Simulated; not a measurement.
**Preparing ScOF (P2_1/c) as a host crystal**

Aim: the runs on the perfect crystal ScOF (P2_1/c) that a defect calculation needs first.

Method: plane-wave PAW DFT, LDA; relaxation of the host's cell and atoms; PAW set soft_1, in the first sound run; inputs show where later runs differ.

## (1) Set-up

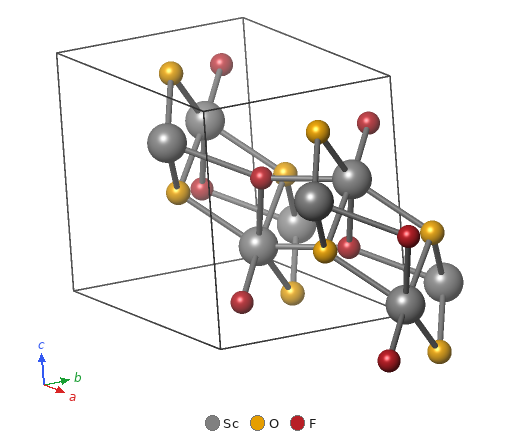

Start, viewed slightly off an axis; scandium grey, oxygen orange, fluorine red. 2×1×1 cells are drawn.

## (2) Host cell relaxation

Lattice and positions are set free, within the symmetry that the program keeps.

Contents of cell/input.yaml:

```yaml
crystal:
  lattice:
    - [5.1842765, 0.0, 0.0]
    - [0.0, 5.1559509, 0.0]
    - [-0.898973, 0.0, 5.1720209]
  atoms:
    - { symbol: Sc, position: [0.69218549, 0.47249164, 0.28775489] }
    - { symbol: Sc, position: [0.30781451, 0.97249164, 0.21224511] }
    - { symbol: Sc, position: [0.30781451, 0.52750836, 0.71224511] }
    - { symbol: Sc, position: [0.69218549, 0.02750836, 0.78775489] }
    - { symbol: O, position: [0.54410088, 0.74629338, 0.0121575] }
    - { symbol: O, position: [0.45589912, 0.24629338, 0.4878425] }
    - { symbol: O, position: [0.45589912, 0.25370662, 0.9878425] }
    - { symbol: O, position: [0.54410088, 0.75370662, 0.5121575] }
    - { symbol: F, position: [0.94311019, 0.32531447, 0.65783167] }
    - { symbol: F, position: [0.05688981, 0.82531447, 0.84216833] }
    - { symbol: F, position: [0.05688981, 0.67468553, 0.34216833] }
    - { symbol: F, position: [0.94311019, 0.17468553, 0.15783167] }
basis:
  ecutwfc: 420
  xc_grid: 2
hamiltonian:
  xc: lda
  pseudopotentials: { kind: paw, paw: { folder: soft_1 }, xc_functional: pbe }
kpoints:
  mp_grid: { grid: [6, 6, 6] }
scf:
  occupations: { method: fixed }
  max_iter: 100
relax:
  f_tol: 0.005
  max_steps: 60
  cell: {}
output:
  forces: true
  stress: true
checkpoint:
  write: "../cell.run"
  compress: false
  write_wavefunctions: false
  write_every: 100000
```

Started as:

```
> dft run input.yaml --threads 4 --pin off --max-ram 15073MiB --backend cpu --events-out ev --progress --plain --runs-dir out
```

Numbers of over 12 decimals in the logs are rounded to 6 here.

The log of the run:

```text
[... repeated set-up lines and file paths are left out, and long positions are rounded to six places ...]
Engine: dft, x86_64-unknown-linux-gnu
Pseudopotentials: kind: paw
Pseudopotential: Sc, paw, valence charge 11, recommended cutoff 420 eV (normal), soft_1/Sc.paw
Pseudopotential: O, paw, valence charge 6, recommended cutoff 420 eV (normal), soft_1/O.paw
Pseudopotential: F, paw, valence charge 7, recommended cutoff 420 eV (normal), soft_1/F.paw
Functional definition: SPW92
  exchange = slater_x
  correlation = pw_c
Crystal: 12 atoms, lattice volume = 138.247 Å³
Basis set: ecut = 420 eV, 2709 PW (Γ), exchange–correlation on 72×72×72 points (8 copies of the dense FFT grid, shifted against one another)
Bands: 60, of which v1, the nominal top of the filled ones, is band 48 counted from 1 (47 counted from 0)
Symmetry: 4 space group operations
Space group: P21/c (ITA 14), of the structure as read, at distance tolerance 5.2e-5 Å
k-points: 80 of 216
Non-local potential: Sc, projectors of the file, l = 0: 3, l = 1: 2, l = 2: 3, l = 3: 1
Non-local potential: O, projectors of the file, l = 0: 2, l = 1: 2, l = 2: 1
Non-local potential: F, projectors of the file, l = 0: 2, l = 1: 2, l = 2: 1
PAW form: soft (Blöchl's): semilocal exchange-correlation on the pseudo side does not see the compensation charge
PAW frozen core: Sc, regenerated for the run's functional, and the local potential with it (the file was generated under x = pbe(κ = 0.804, μ = 0.219515), c = pbe(β = 0.066725))
PAW frozen core: O, regenerated for the run's functional, and the local potential with it (the file was generated under x = pbe(κ = 0.804, μ = 0.219515), c = pbe(β = 0.066725))
PAW frozen core: F, regenerated for the run's functional, and the local potential with it (the file was generated under x = pbe(κ = 0.804, μ = 0.219515), c = pbe(β = 0.066725))
PAW one-centre angular grid: Sc, 590 points (default); XC on 64 Gauss nodes
PAW one-centre angular grid: O, 110 points (default); XC on 64 Gauss nodes
PAW one-centre angular grid: F, 110 points (default); XC on 64 Gauss nodes
Initial density: superposition of atomic densities (chi_scale 0.1, normalization cell, long waves kept (reshape's long-wave potential 0.16 eV rms))
Initial wavefunctions: pseudopotential atomic-orbital guess
Functional: x = slater, c = lda
SCF iter   1: F=—  HF=-13800.869961 eV  |F-HF|=—  |Δ(HF+E_count)|=         —  Δρ=3.54e-1  dr2=2.36e2  ethr=3.10e-3  ⟨swp⟩=5.0  Hψ=16542  notcnv=0  defer=732
preconditioner: auto → Resta (q_TF=auto, 2.567 Å⁻¹)  ε∞=7.7  [insulator: Δε(μ)=0.007 eV  Ē_g=9.729 eV  n_scr=36 (ndim 8)  ℏωp=25.3 eV  f_vac=0.000  ε∞_Penn≈7.7]
SCF iter   2: F=—  HF=-13789.232987 eV  |F-HF|=—  |Δ(HF+E_count)|=    1.16e1  Δρ=2.25e-1  dr2=3.98e1  ethr=3.10e-3  ⟨swp⟩=5.2  Hψ=14145  notcnv=0  defer=727
SCF iter   3: F=—  HF=-13779.086839 eV  |F-HF|=—  |Δ(HF+E_count)|=    1.01e1  Δρ=7.99e-2  dr2=6.36e0  ethr=3.10e-3  ⟨swp⟩=3.2  Hψ=10630  notcnv=0  defer=529
automatic band count: iteration 3 solves 57 bands in place of 60: the levels show a gap, and the empty bands left out lie too high to hold charge; the band table lists the bands solved (type scf.n_extra_bands for more)
SCF iter   4: F=—  HF=-13777.727598 eV  |F-HF|=—  |Δ(HF+E_count)|=    1.36e0  Δρ=2.22e-2  dr2=1.14e0  ethr=3.10e-3  ⟨swp⟩=3.6  Hψ=9749  notcnv=0  defer=422
automatic band count: iteration 4 solves 56 bands in place of 57: the levels show a gap, and the empty bands left out lie too high to hold charge; the band table lists the bands solved (type scf.n_extra_bands for more)
SCF iter   5: F=—  HF=-13777.482441 eV  |F-HF|=—  |Δ(HF+E_count)|=   2.45e-1  Δρ=1.50e-2  dr2=4.76e-1  ethr=1.19e-3  ⟨swp⟩=2.0  Hψ=4781  notcnv=0  defer=463
SCF iter   6: F=—  HF=-13777.396269 eV  |F-HF|=—  |Δ(HF+E_count)|=   8.62e-2  Δρ=1.06e-2  dr2=2.18e-1  ethr=4.96e-4  ⟨swp⟩=2.0  Hψ=5546  notcnv=0  defer=480
SCF iter   7: F=—  HF=-13777.338496 eV  |F-HF|=—  |Δ(HF+E_count)|=   5.78e-2  Δρ=4.62e-3  dr2=4.57e-2  ethr=2.27e-4  ⟨swp⟩=2.3  Hψ=6648  notcnv=0  defer=475
SCF iter   8: F=—  HF=-13777.325195 eV  |F-HF|=—  |Δ(HF+E_count)|=   1.33e-2  Δρ=1.77e-3  dr2=6.57e-3  ethr=4.76e-5  ⟨swp⟩=2.8  Hψ=6417  notcnv=0  defer=480
SCF iter   9: F=—  HF=-13777.323018 eV  |F-HF|=—  |Δ(HF+E_count)|=   2.18e-3  Δρ=1.68e-4  dr2=6.94e-5  ethr=6.85e-6  ⟨swp⟩=2.9  Hψ=7456  notcnv=0  defer=480
SCF iter  10: F=—  HF=-13777.323014 eV  |F-HF|=—  |Δ(HF+E_count)|=   3.81e-6  Δρ=4.44e-5  dr2=3.23e-6  ethr=7.23e-8  ⟨swp⟩=2.0  Hψ=7726  notcnv=0  defer=480
SCF iter  11: F=—  HF=-13777.323014 eV  |F-HF|=—  |Δ(HF+E_count)|=   4.20e-7  Δρ=9.42e-6  dr2=1.29e-7  ethr=3.36e-9  ⟨swp⟩=2.0  Hψ=6776  notcnv=0  defer=480
SCF iter  12: F=-13777.323014 eV  HF=-13777.323014 eV  |F-HF|=2.82e-9  |Δ(HF+E_count)|=   6.56e-9  Δρ=2.43e-6  dr2=9.63e-9  ethr=1.04e-10  ⟨swp⟩=4.0  Hψ=14231  notcnv=0
SCF 1 converged in 12 iterations: F = -13777.323014 eV  dr2 = 9.63e-9
  greatest PAW one-centre occupation: 0.999 electrons in one spin orbital (limit 2), on the Sc atom at site 3 (counted from 0), in its partial waves of l = 0
relax step   1: F+E_penalty+E_count = -13777.32301385 eV  Δ(F+E_penalty+E_count) = +0.000e0 eV  max|allowed force component| = 1.382e-1 eV/Å  Δτ_max = 0.0000 Å  P = -8.753 GPa  Ω = 138.247 Å³  (12 SCF iters, dr2 threshold 1.00e-7 eV, accepted)
[... the SCF cycles and remarks between the steps are left out from here to the last step ...]
relax step   2: F+E_penalty+E_count = -13777.53783520 eV  Δ(F+E_penalty+E_count) = -2.148e-1 eV  max|allowed force component| = 2.982e-2 eV/Å  Δτ_max = 0.0031 Å  P = -1.750 GPa  Ω = 132.458 Å³  energy of the carried Pulay correction = +2.133e-2 eV  (7 SCF iters, dr2 threshold 1.20e-6 eV, accepted)
relax step   3: F+E_penalty+E_count = -13777.55065641 eV  Δ(F+E_penalty+E_count) = -1.282e-2 eV  max|allowed force component| = 1.853e-2 eV/Å  Δτ_max = 0.0036 Å  P = +0.161 GPa  Ω = 131.051 Å³  energy of the carried Pulay correction = +2.666e-2 eV  (6 SCF iters, dr2 threshold 1.20e-6 eV, accepted)
relax step   4: F+E_penalty+E_count = -13777.55051117 eV  Δ(F+E_penalty+E_count) = +1.452e-4 eV  max|allowed force component| = 1.336e-2 eV/Å  Δτ_max = 0.0006 Å  P = +0.028 GPa  Ω = 131.131 Å³  energy of the carried Pulay correction = +2.635e-2 eV  (4 SCF iters, dr2 threshold 2.65e-7 eV, accepted)
relax step   5: F+E_penalty+E_count = -13777.55048554 eV  Δ(F+E_penalty+E_count) = +2.562e-5 eV  max|allowed force component| = 2.573e-3 eV/Å  Δτ_max = 0.0038 Å  P = +0.001 GPa  Ω = 131.168 Å³  energy of the carried Pulay correction = +2.621e-2 eV  (6 SCF iters, dr2 threshold 2.88e-8 eV, accepted)
relax step   6: F+E_penalty+E_count = -13777.53110177 eV  Δ(F+E_penalty+E_count) = +1.938e-2 eV  max|allowed force component| = 3.019e-3 eV/Å  Δτ_max = 0.0000 Å  P = -0.295 GPa  Ω = 131.168 Å³  stress off target by 3.03e-1 GPa  SCF on the basis re-selected at this cell (its energy is not comparable with the rows above)  (7 SCF iters)
relax step   7: F+E_penalty+E_count = -13777.53214620 eV  Δ(F+E_penalty+E_count) = -1.044e-3 eV  max|allowed force component| = 1.351e-3 eV/Å  Δτ_max = 0.0011 Å  P = -0.005 GPa  Ω = 130.946 Å³  energy of the carried Pulay correction = +8.304e-4 eV  (6 SCF iters, dr2 threshold 2.30e-7 eV, accepted)
iter 1 solved again at ethr=1.93e-9 eV; its pass at ethr=3.10e-3 eV (dr2=1.85e-6 eV) is discarded
SCF iter   1: F=—  HF=-13777.531290 eV  |F-HF|=—  |Δ(HF+E_count)|=         —  Δρ=1.93e-5  dr2=8.19e-8  ethr=1.93e-9  ⟨swp⟩=4.0  Hψ=29467  notcnv=0  defer=800
SCF iter   2: F=—  HF=-13777.531290 eV  |F-HF|=—  |Δ(HF+E_count)|=   1.12e-8  Δρ=8.51e-6  dr2=2.51e-8  ethr=8.54e-11  ⟨swp⟩=2.0  Hψ=6867  notcnv=0  defer=800
SCF iter   3: F=—  HF=-13777.531290 eV  |F-HF|=—  |Δ(HF+E_count)|=  1.27e-10  Δρ=3.80e-6  dr2=4.59e-9  ethr=2.61e-11  ⟨swp⟩=2.0  Hψ=6091  notcnv=0  defer=800
SCF iter   4: F=—  HF=-13777.531290 eV  |F-HF|=—  |Δ(HF+E_count)|=  6.62e-10  Δρ=7.01e-7  dr2=6.29e-10  ethr=4.78e-12  ⟨swp⟩=2.2  Hψ=5821  notcnv=0  defer=800
SCF iter   5: F=—  HF=-13777.531290 eV  |F-HF|=—  |Δ(HF+E_count)|=  1.82e-11  Δρ=3.39e-7  dr2=1.67e-10  ethr=1.00e-12  ⟨swp⟩=2.0  Hψ=6315  notcnv=0  defer=800
SCF iter   6: F=-13777.531290 eV  HF=-13777.531290 eV  |F-HF|=5.46e-12  |Δ(HF+E_count)|=  7.28e-12  Δρ=1.08e-7  dr2=2.27e-11  ethr=1.00e-12  ⟨swp⟩=3.6  Hψ=12397  notcnv=0
SCF 8 converged in 6 iterations: F = -13777.531290 eV  dr2 = 2.27e-11
relax step   8: F+E_penalty+E_count = -13777.53129042 eV  Δ(F+E_penalty+E_count) = +8.558e-4 eV  max|allowed force component| = 1.388e-3 eV/Å  Δτ_max = 0.0000 Å  P = -0.012 GPa  Ω = 130.946 Å³  stress off target by 1.43e-2 GPa  SCF on the basis re-selected at this cell (its energy is not comparable with the rows above)  (6 SCF iters)
basis re-selected at this cell: Δ(F+E_penalty+E_count) = +8.558e-4 eV, ΔP = -0.007 GPa vs the last step (what re-selecting the basis moved, of the pressure what is left beyond the Pulay correction that the steps carried, after the strain that the cell walked [...]
SCF converged after 6 iterations
Free energy (F): -13777.531290 eV
Harris-Foulkes:  -13777.531290 eV  (|F-HF|=5.46e-12)
Internal energy: -13777.531290 eV  (E = F + TS)
E sigma→0 (E₀):  -13777.531290 eV
Fermi energy:    7.533563 eV
--- Per-component energies (eV) ---
  E_band       = -690.606650
  E_kinetic    = 2301.210000
  E_local      = -6447.823363  (includes V_loc(G=0)·N_el)
  E_nonlocal   = 1143.825766
  E_hartree    = 2326.806112
  E_xc         = -932.889053
  E_vxc        = -1186.023032  (∫ρ·V_xc dr)
  E_paw        = -5147.274222  (= ΣΔE_a)
  E_vpaw       = -1155.414134  (= ΣTr[D̂ρ^β])
  E_aug_tail   = 0.006136  (compensation charges beyond the density's cutoff)
  E_ewald      = -7023.453052
  E_core_change = 2.060385  (= ΣΔE_core)
  E_smearing   = -0.000000  (= −TS)
  E_closure    = -0.000000  (closes the sum)
  Σ components = -13777.531290   (vs F -13777.531290, Δ=0.00e0)
--- Forces (eV/Å), atoms counted from 1 ---
  atom   1  Sc     0.00138832    -0.00061800     0.00012074
  atom   2  Sc    -0.00138832    -0.00061800    -0.00012074
  atom   3  Sc    -0.00138832     0.00061800    -0.00012074
  atom   4  Sc     0.00138832     0.00061800     0.00012074
  atom   5  O     -0.00018164     0.00004859     0.00011596
  atom   6  O      0.00018164     0.00004859    -0.00011596
  atom   7  O      0.00018164    -0.00004859    -0.00011596
  atom   8  O     -0.00018164    -0.00004859     0.00011596
  atom   9  F     -0.00065729    -0.00019526    -0.00007298
  atom  10  F      0.00065729    -0.00019526     0.00007298
  atom  11  F      0.00065729     0.00019526     0.00007298
  atom  12  F     -0.00065729     0.00019526    -0.00007298
  max |Σ_I F_I| component: 1.73e-18 eV/Å
--- Stress (GPa, compression-positive) ---
       -0.014272      -0.000000      -0.000203
       -0.000000      -0.009641       0.000000
       -0.000203       0.000000      -0.011394
  P = ⅓ Tr σ = -0.0118 GPa (-0.118 kbar)
--- Relaxed structure (6 steps of the walk, 6 accepted, 2 SCFs on fresh bases) ---
  F+E_penalty+E_count = -13777.53129042 eV   max|allowed force component| = 1.388e-3 eV/Å   (the final SCF, on the basis selected at the relaxed cell)
  cell:  # Å, volume = 130.9457 Å³
    - [5.091404, 0.0, -0.011323]
    - [0.0, 5.066424, 0.0]
    - [-0.894165, 0.0, 5.078343]
  atoms:
    - { symbol: Sc, position: [0.692513, 0.470825, 0.288199] }
    - { symbol: Sc, position: [0.307487, 0.970825, 0.211801] }
    - { symbol: Sc, position: [0.307487, 0.529175, 0.711801] }
    - { symbol: Sc, position: [0.692513, 0.029175, 0.788199] }
    - { symbol: O, position: [0.545161, 0.746272, 0.011906] }
    - { symbol: O, position: [0.454839, 0.246272, 0.488094] }
    - { symbol: O, position: [0.454839, 0.253728, 0.988094] }
    - { symbol: O, position: [0.545161, 0.753728, 0.511906] }
    - { symbol: F, position: [0.942861, 0.325728, 0.657396] }
    - { symbol: F, position: [0.057139, 0.825728, 0.842604] }
    - { symbol: F, position: [0.057139, 0.674272, 0.342604] }
    - { symbol: F, position: [0.942861, 0.174272, 0.157396] }
```

Elapsed: 65 s, on 4 threads of Intel Xeon Platinum 8175M at 2.50GHz (Skylake/Cascade Lake), shared host; peak memory 0.88 GiB; 4 min of CPU time.

Relaxation path:

```csv
step,energy less that of the first step (eV),largest force component (eV/Å),pressure (GPa),volume (Å³)
1,0.0000,0.1382,-8.75,138.25
2,-0.2148,0.0298,-1.75,132.46
3,-0.2276,0.0185,0.16,131.05
4,-0.2275,0.0134,0.03,131.13
5,-0.2275,0.0026,0.00,131.17
6,-0.2081,0.0030,-0.29,131.17
7,-0.2091,0.0014,0.00,130.95
8*,-0.2083,0.0014,-0.01,130.95
```

Relaxation steps marked * repeat the geometry before them on a plane-wave basis chosen anew for their cell, so energy and pressure can jump there. The log counts 2 steps on a newly chosen plane-wave basis, not all of them marked here; energy and pressure can jump at such steps.

The run keeps the 4 symmetry operations that it works with, so distortions that break them were not tested.

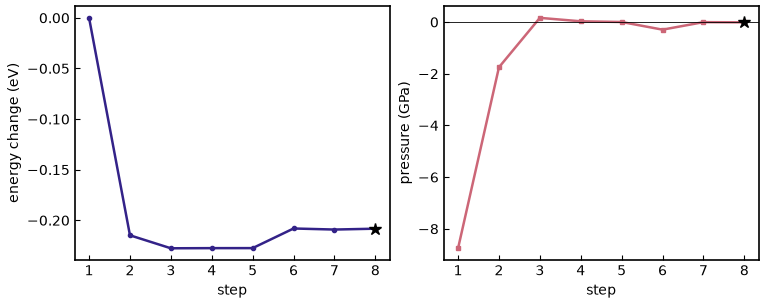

Energy and pressure along the relaxation. Stars mark steps on a basis chosen anew.

```csv
cell as run,before,after,change
a (Å),5.184,5.091,-1.8 %
b (Å),5.156,5.066,-1.7 %
c (Å),5.250,5.156,-1.8 %
β (°),99.86,100.11,+0.3 %
volume (Å³/atom),11.52,10.91,-5.3 %
```

Numbers from this step:

```
pressure : -0.01177 GPa
```

The relaxation ends with a largest force component of 0.0014 eV/Å and a pressure of -0.01 GPa.

[end of part 1 of 4]

[Logs are printed without paths, hosts, clocks, repeated set-up lines and the standing remarks that a program may print on its own settings, such as how far it seeks lower states.]

[Hosts, paths, dates, database ids (printed as entryN), source tags and the programs' standing remarks are cut or masked in the printed files.]

[Runs of the host that timed out are not shown.]

[For some hosts the program warned that the k-mesh of the response run may be too coarse for force constants and the static dielectric constant; such warnings are not always shown.]
